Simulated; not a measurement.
# Sn$_{12}$O: single-point calculation

System: Sn$_{12}$O (slab, 13 atoms in the cell).
Method: DFT, PBE, plane waves, PAW, no spin polarisation.

The structure derives from an entry of the Crystallography Open Database.

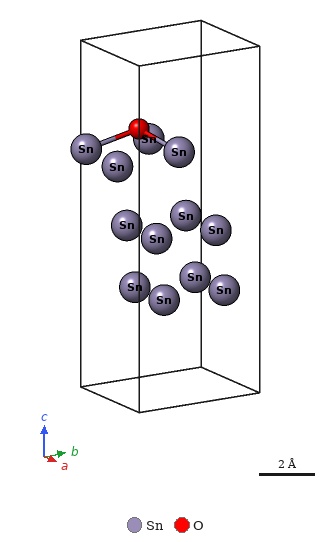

The input geometry (ball-and-stick view of the cell of the calculation, with the vacuum cut short, seen slightly off an axis). An atom can appear more than once, as a periodic image.

The input:
```yaml
crystal:
  lattice:
    - [6.9621636318, 0.0, 0.0]
    - [-3.4810818159, 5.7835839875, 0.0]
    - [0.0, 0.0, 24.5598373007]
  atoms:
    - { symbol: Sn, position: [0.1811358328, 0.3622716657, 0.3460934979] }
    - { symbol: Sn, position: [0.1811358328, 0.8622716657, 0.3460934979] }
    - { symbol: Sn, position: [0.6811358328, 0.3622716657, 0.3460934979] }
    - { symbol: Sn, position: [0.6811358328, 0.8622716657, 0.3460934979] }
    - { symbol: Sn, position: [0.3518107309, 0.7025429258, 0.4508666892] }
    - { symbol: Sn, position: [0.3518414511, 0.2122297052, 0.4505283985] }
    - { symbol: Sn, position: [0.854424277, 0.70804854, 0.4479322671] }
    - { symbol: Sn, position: [0.8614495087, 0.2121297985, 0.4505050383] }
    - { symbol: Sn, position: [0.5260559426, 0.050082398, 0.5512858566] }
    - { symbol: Sn, position: [0.5380944785, 0.5560594051, 0.5583290189] }
    - { symbol: Sn, position: [0.0192198542, 0.0370318112, 0.5582508504] }
    - { symbol: Sn, position: [0.0206682108, 0.5565266689, 0.5582038129] }
    - { symbol: O, position: [0.195783449, 0.3893561265, 0.5851532579] }
basis:
  ecutwfc: "25.7 Ry"
kpoints:
  mp_grid: { grid: [5, 5, 1] }
hamiltonian:
  xc: pbe
scf:
  occupations: { method: gaussian, width: 0.1 }
  eigensolver: { kind: davidson }
output:
  forces: true
  eigenvalues: true
efield:
  axis: 3
  dipole_correction: true
  ramp_width: 0.04
```

Machine: 4 threads of Arm Neoverse V2, 24 GiB of memory available, shared host.

Command:
```bash
dft run input.yaml --threads 4 --pin off --max-ram 10240MiB --backend cpu --events-out ev --progress --plain --runs-dir out
```

Output:
```
Warning: basis.ecutwfc = 349.6663132609458 eV is below the records' recommended 420 eV, and the density's cutoff is lower with it unless basis.ecutrho_ratio is high enough to keep the records' density cutoff: compare with a run at a higher cutoff
Engine: dft, aarch64-unknown-linux-gnu
Pseudopotentials: kind: paw
Pseudopotential: Sn, paw, valence charge 14, recommended cutoff 420 eV (normal), Sn.paw
Pseudopotential: O, paw, valence charge 6, recommended cutoff 420 eV (normal), O.paw
Functional definition: PBE
  parameter kappa = 0.804
  parameter beta = 0.06672455060314922
  exchange = pbe_x(kappa = kappa, mu = beta*pi^2/3)
  correlation = pbe_c(beta = beta)
Crystal: 13 atoms, lattice volume = 988.933 Å³
Basis set: ecut = 349.6663132609458 eV, 14717 PW (Γ), exchange–correlation on 90×90×300 points (8 copies of the dense FFT grid, shifted against one another)
Bands: 105, of which v1, the nominal top of the filled ones, is band 87 counted from 1 (86 counted from 0)
Symmetry: 1 space group operations
Space group: P1 (ITA 1), of the structure as read, at distance tolerance 1.0e-4 Å
k-points: 13 of 25 (time reversal used)
Non-local potential: Sn, projectors of the file, l = 0: 2, l = 1: 2, l = 2: 2, l = 3: 2
Non-local potential: O, projectors of the file, l = 0: 2, l = 1: 2, l = 2: 1
PAW form: soft (Blöchl's): semilocal exchange-correlation on the pseudo side does not see the compensation charge
PAW one-centre angular grid: Sn, 590 points (default); XC on 64 Gauss nodes
PAW one-centre angular grid: O, 110 points (default); XC on 64 Gauss nodes
Initial density: superposition of atomic densities (neutral atoms: chi_scale 0, normalization atom), corrected by the library's trained network
Initial wavefunctions: pseudopotential atomic-orbital guess
Functional: x = pbe(κ = 0.804, μ = 0.2195149727645171), c = pbe(β = 0.06672455060314922)
SCF iter   1: F=—  HF=-72855.041447 eV  |F-HF|=—  |Δ(HF+E_count)|=         —  Δρ=1.82e-3  dr2=8.40e-2  ethr=1.77e-3  p=-0.022 e·Å  D=-4.07e-3 V/Å  ΔV_dip=0.10 eV  dr2_dipole=5.09e-3  V_vac-E_F(+/−)=4.03/3.93 eV  ⟨swp⟩=12.1  Hψ=5602  notcnv=0
efield: sawtooth ramp at fractional position 0.9456 (placed from the atoms, in the widest stretch of the axis that holds none; the zero of the levels goes with the place), width 0.0400; the density the first Hamiltonian is built on has a dipole p = -0.022 e·Å; the dipole correction subtracts the counter field D = -4.07e-3 V/Å, which shifts the + side's vacuum level by +0.10 eV against the − side's; the planar-averaged density in the ramp window peaks in size at 5.3e-6 e/Å³
preconditioner: auto → LDOS  [metal: Δε(μ)=0.126 eV  Ē_g=18.656 eV  σ=0.100 eV  W_gap=0.50  n_scr=134 (ndim 8)  ℏωp=15.6 eV  f_vac=0.617  D(μ)=4.34/eV (n_scr^D=6)  β→1.0]
SCF iter   2: F=—  HF=-72855.042678 eV  |F-HF|=—  |Δ(HF+E_count)|=   1.23e-3  Δρ=1.20e-3  dr2=2.68e-2  ethr=4.83e-5  p=-0.022 e·Å  D=-4.08e-3 V/Å  ΔV_dip=0.10 eV  dr2_dipole=4.69e-4  V_vac-E_F(+/−)=3.74/3.64 eV  ⟨swp⟩=7.2  Hψ=4277  notcnv=0  defer=30
SCF iter   3: F=—  HF=-72855.037455 eV  |F-HF|=—  |Δ(HF+E_count)|=   5.22e-3  Δρ=3.93e-4  dr2=3.18e-3  ethr=1.54e-5  p=-0.024 e·Å  D=-4.46e-3 V/Å  ΔV_dip=0.11 eV  dr2_dipole=4.12e-5  V_vac-E_F(+/−)=3.78/3.67 eV  ⟨swp⟩=4.9  Hψ=3598  notcnv=0  defer=15
iter 4 solved again at ethr=7.63e-8 eV; its pass at ethr=1.83e-6 eV (dr2=1.33e-4 eV) is discarded
SCF iter   4: F=—  HF=-72855.036698 eV  |F-HF|=—  |Δ(HF+E_count)|=   7.57e-4  Δρ=1.04e-4  dr2=1.39e-4  ethr=7.63e-8  p=-0.024 e·Å  D=-4.45e-3 V/Å  ΔV_dip=0.11 eV  dr2_dipole=3.17e-6  V_vac-E_F(+/−)=3.76/3.65 eV  ⟨swp⟩=4.2  Hψ=6633  notcnv=0  defer=4
SCF iter   5: F=—  HF=-72855.036695 eV  |F-HF|=—  |Δ(HF+E_count)|=   2.81e-6  Δρ=2.52e-5  dr2=1.51e-5  ethr=7.63e-8  p=-0.025 e·Å  D=-4.51e-3 V/Å  ΔV_dip=0.11 eV  dr2_dipole=1.44e-6  V_vac-E_F(+/−)=3.76/3.65 eV  ⟨swp⟩=4.2  Hψ=3227  notcnv=0  defer=3
SCF iter   6: F=—  HF=-72855.036713 eV  |F-HF|=—  |Δ(HF+E_count)|=   1.81e-5  Δρ=8.63e-6  dr2=7.21e-7  ethr=8.69e-9  p=-0.025 e·Å  D=-4.48e-3 V/Å  ΔV_dip=0.11 eV  dr2_dipole=2.49e-10  V_vac-E_F(+/−)=3.76/3.65 eV  ⟨swp⟩=4.3  Hψ=3169  notcnv=0  defer=4
SCF iter   7: F=—  HF=-72855.036714 eV  |F-HF|=—  |Δ(HF+E_count)|=   1.70e-6  Δρ=3.09e-6  dr2=1.18e-7  ethr=4.14e-10  p=-0.025 e·Å  D=-4.49e-3 V/Å  ΔV_dip=0.11 eV  dr2_dipole=7.39e-9  V_vac-E_F(+/−)=3.76/3.65 eV  ⟨swp⟩=5.1  Hψ=3943  notcnv=0  defer=1
SCF iter   8: F=-72855.036715 eV  HF=-72855.036715 eV  |F-HF|=1.63e-8  |Δ(HF+E_count)|=   1.43e-7  Δρ=1.01e-6  dr2=3.10e-8  ethr=6.76e-11  p=-0.025 e·Å  D=-4.49e-3 V/Å  ΔV_dip=0.11 eV  dr2_dipole=5.12e-9  V_vac-E_F(+/−)=3.76/3.65 eV  ⟨swp⟩=4.4  Hψ=3516  notcnv=0  defer=1
SCF 1 converged in 8 iterations: F = -72855.036715 eV  dr2 = 3.10e-8
  Residual-converged pass: ⟨swp⟩=4.0  Hψ=2953  notcnv=0  max |occ|·‖R‖ = 6.4e-6 eV (tolerance 6.7e-6 eV)  dr2=3.39e-8  dr2_onsite=1.19e-9  max |Δocc| = 1.6e-8
  greatest PAW one-centre occupation: 0.992 electrons in one spin orbital (limit 2), on the Sn atom at site 11 (counted from 0), in its partial waves of l = 2
SCF converged after 8 iterations
Free energy (F): -72855.036715 eV
Harris-Foulkes:  -72855.036715 eV  (|F-HF|=1.63e-8)
Internal energy: -72855.014344 eV  (E = F + TS)
E sigma→0 (E₀):  -72855.025529 eV
Entropy (-TS):   -0.022371 eV (-1.721 meV/atom)
Fermi energy:    1.257939 eV
Dipole field:    D = -0.004536 V/Å  (p = -0.024789 e·Å, saw-weighted, corrected)
Work function:   Φ+ = 3.7581 eV   Φ− = 3.6467 eV
Levels:          The Fermi level and band energies are counted from a zero that moves with the ramp; work functions are not
--- Per-component energies (eV) ---
  E_band       = -2662.209941
  E_kinetic    = 2406.623246
  E_local      = -142643.972415  (includes V_loc(G=0)·N_el)
  E_nonlocal   = -344.423226
  E_hartree    = 71718.095616
  E_xc         = -4666.694775
  E_vxc        = -1247.198441  (∫ρ·V_xc dr)
  E_paw        = -49775.455727  (= ΣΔE_a)
  E_vpaw       = -4269.248965  (= ΣTr[D̂ρ^β])
  E_aug_tail   = 0.003199  (compensation charges beyond the density's cutoff)
  E_efield     = 0.000056  (sawtooth field / dipole correction)
  E_vefield    = -0.196348  (∫n·V_field dr)
  E_ewald      = 50450.809682
  E_smearing   = -0.022371  (= −TS)
  E_closure    = 0.000000  (closes the sum)
  Σ components = -72855.036715   (vs F -72855.036715, Δ=0.00e0)
--- Forces (eV/Å), atoms counted from 1 ---
  atom   1  Sn     0.00203110     0.04647893    -0.21745015
  atom   2  Sn     0.04028555    -0.04268622     0.07102917
  atom   3  Sn    -0.00178758     0.03525147     0.06460040
  atom   4  Sn    -0.03654500    -0.04367112     0.06825051
  atom   5  Sn    -0.00023766     0.00448953     0.00075255
  atom   6  Sn     0.00345887    -0.00114703    -0.00241897
  atom   7  Sn    -0.00013218    -0.00211446     0.00320623
  atom   8  Sn    -0.00347197     0.00074013    -0.00007895
  atom   9  Sn    -0.00110821     0.00177248     0.00186059
  atom  10  Sn    -0.00747387    -0.00376206     0.00383587
  atom  11  Sn     0.00006566     0.01192227     0.00593824
  atom  12  Sn     0.00629996    -0.00312539     0.00624271
  atom  13  O     -0.00138546    -0.00413938    -0.00574438
  max |Σ_I F_I| component: 2.38e-5 eV/Å
--- Band table (eV; the first three rows and the last of 13) ---
  k-point 0: bands = ["-20.9855", "-20.6333", "-20.6150", "-20.5917", "-20.5913", "-20.5902", "-20.5796", "-20.5669", "-20.5551", "-20.5536", "-20.5363", "-20.5280", "-20.5045", "-20.5022", "-20.4957", "-20.4920", "-20.4868", "-20.4684", "-20.4561", "-20.4505", "-20.4492", "-20.4462", "-20.4361", "-20.4353", "-20.4317", "-20.4260", "-20.4221", "-20.4160", "-20.4124", "-20.4049", "-20.4013", "-20.3974", "-20.3935", "-20.3859", "-20.3778", "-20.3694", "-20.3609", "-20.3346", "-20.3266", "-20.3215", "-20.3208", "-20.3187", "-20.3091", "-20.3051", "-20.2875", "-20.2870", "-20.2712", "-20.2677", "-20.2654", "-20.2637", "-20.2588", "-20.2551", "-20.2515", "-20.2497", "-20.2461", "-20.2413", "-20.2373", "-20.2307", "-20.2171", "-20.2122", "-17.4644", "-9.7775", "-8.2247", "-6.5165", "-6.3662", "-6.1274", "-5.8746", "-5.7236", "-5.5455", "-5.2789", "-4.7715", "-4.5373", "-3.9879", "-3.5401", "-3.4600", "-3.4178", "-2.3421", "-2.2815", "-2.1825", "-1.7955", "-1.5332", "-1.4397", "-1.2325", "-0.3386", "-0.2083", "0.7247", "1.3522", "2.0400", "2.1784", "2.4024", "2.5211", "2.6463", "2.8731", "3.0155", "3.4909", "3.6464", "4.0222", "4.4216", "4.7161", "4.7470", "4.9018", "5.0913", "5.4383", "5.4726", "5.5008"]
  k-point 1: bands = ["-20.9670", "-20.6187", "-20.6098", "-20.5884", "-20.5876", "-20.5841", "-20.5796", "-20.5611", "-20.5605", "-20.5547", "-20.5369", "-20.5358", "-20.5051", "-20.5004", "-20.4932", "-20.4851", "-20.4815", "-20.4645", "-20.4528", "-20.4494", "-20.4469", "-20.4443", "-20.4377", "-20.4306", "-20.4285", "-20.4229", "-20.4202", "-20.4165", "-20.4131", "-20.4067", "-20.3972", "-20.3904", "-20.3876", "-20.3874", "-20.3749", "-20.3610", "-20.3547", "-20.3366", "-20.3293", "-20.3256", "-20.3242", "-20.3216", "-20.3140", "-20.3125", "-20.2942", "-20.2920", "-20.2767", "-20.2738", "-20.2712", "-20.2653", "-20.2624", "-20.2590", "-20.2583", "-20.2552", "-20.2524", "-20.2484", "-20.2461", "-20.2371", "-20.2234", "-20.2175", "-17.4603", "-9.5974", "-8.0960", "-6.9800", "-6.7079", "-6.4159", "-6.1016", "-5.8506", "-5.7406", "-5.3317", "-4.5211", "-4.4472", "-3.9321", "-3.3679", "-3.3081", "-2.7944", "-2.2068", "-1.9451", "-1.7554", "-1.6472", "-1.4635", "-1.3103", "-0.7084", "0.0339", "0.2434", "1.0529", "1.4639", "1.5171", "1.5242", "1.9933", "2.3430", "2.5010", "2.8895", "3.1260", "3.2714", "3.5208", "3.5312", "4.0280", "4.2245", "4.6587", "4.8869", "4.9414", "4.9973", "5.3234", "5.4616"]
  k-point 2: bands = ["-20.9328", "-20.6065", "-20.5860", "-20.5858", "-20.5798", "-20.5796", "-20.5677", "-20.5669", "-20.5618", "-20.5495", "-20.5481", "-20.5386", "-20.5308", "-20.5079", "-20.4818", "-20.4696", "-20.4687", "-20.4544", "-20.4533", "-20.4475", "-20.4407", "-20.4373", "-20.4323", "-20.4289", "-20.4250", "-20.4249", "-20.4180", "-20.4126", "-20.4034", "-20.4013", "-20.3953", "-20.3881", "-20.3784", "-20.3670", "-20.3612", "-20.3544", "-20.3512", "-20.3427", "-20.3357", "-20.3340", "-20.3313", "-20.3250", "-20.3201", "-20.3102", "-20.3067", "-20.2978", "-20.2918", "-20.2832", "-20.2827", "-20.2823", "-20.2793", "-20.2754", "-20.2740", "-20.2650", "-20.2617", "-20.2580", "-20.2495", "-20.2494", "-20.2296", "-20.2231", "-17.4537", "-9.0629", "-8.1944", "-7.6511", "-6.9362", "-6.8274", "-6.5815", "-6.0175", "-5.6826", "-5.1721", "-4.7715", "-4.3523", "-4.0209", "-3.3108", "-2.6288", "-2.4562", "-1.5988", "-1.3190", "-1.2252", "-0.9816", "-0.6249", "-0.3616", "-0.0276", "0.1389", "0.3628", "0.5946", "1.0302", "1.4537", "1.7143", "1.7503", "2.0595", "2.2417", "2.4012", "2.6445", "2.9153", "3.0875", "3.4415", "3.5436", "3.7913", "4.0129", "4.0622", "4.4413", "4.4650", "4.8258", "5.1085"]
  k-point 12: bands = ["-20.9466", "-20.6228", "-20.5978", "-20.5890", "-20.5816", "-20.5746", "-20.5725", "-20.5679", "-20.5581", "-20.5551", "-20.5467", "-20.5282", "-20.5275", "-20.4956", "-20.4830", "-20.4789", "-20.4666", "-20.4628", "-20.4597", "-20.4508", "-20.4504", "-20.4448", "-20.4410", "-20.4356", "-20.4255", "-20.4198", "-20.4164", "-20.4137", "-20.4093", "-20.4058", "-20.3982", "-20.3870", "-20.3809", "-20.3740", "-20.3678", "-20.3605", "-20.3506", "-20.3409", "-20.3349", "-20.3279", "-20.3238", "-20.3205", "-20.3159", "-20.3061", "-20.3005", "-20.2982", "-20.2888", "-20.2827", "-20.2797", "-20.2771", "-20.2728", "-20.2631", "-20.2617", "-20.2583", "-20.2551", "-20.2532", "-20.2480", "-20.2389", "-20.2263", "-20.2191", "-17.4563", "-9.2850", "-7.9334", "-7.6130", "-7.4383", "-6.5730", "-6.3719", "-5.5709", "-5.4899", "-5.0831", "-4.7639", "-4.3395", "-3.8962", "-3.4213", "-2.8341", "-2.5318", "-1.8216", "-1.5210", "-1.4071", "-1.3493", "-0.8629", "-0.6729", "-0.5219", "-0.0635", "0.3076", "0.5954", "0.8319", "1.2776", "1.4628", "1.6595", "2.3710", "2.5333", "2.9243", "3.0532", "3.1143", "3.1877", "3.3185", "3.5055", "3.6758", "3.9543", "4.2666", "4.4294", "4.6497", "5.0934", "5.1970"]
```

Key numbers:

| quantity | value |
| --- | --- |
| outcome | converged |
| electrons treated | 174 |
| free energy | −72855.0367 eV |
| Fermi energy | 1.258 eV |
| gap on the k-point mesh | none (metallic) |
| largest force (length of the vector) | 0.222 eV/Å |
| wall time | 54 s (CPU time 3.5 min) |
| peak memory | 2 GiB |

Settings chosen away from the usual ones: scf.eigensolver.kind set to davidson; basis.ecutwfc set to 25.7 Ry (from 420). These settings are looser than, or depart from, a standard set-up, so the numbers are not reference values for this system. Warnings of the run: the cutoff is below the recommended one.
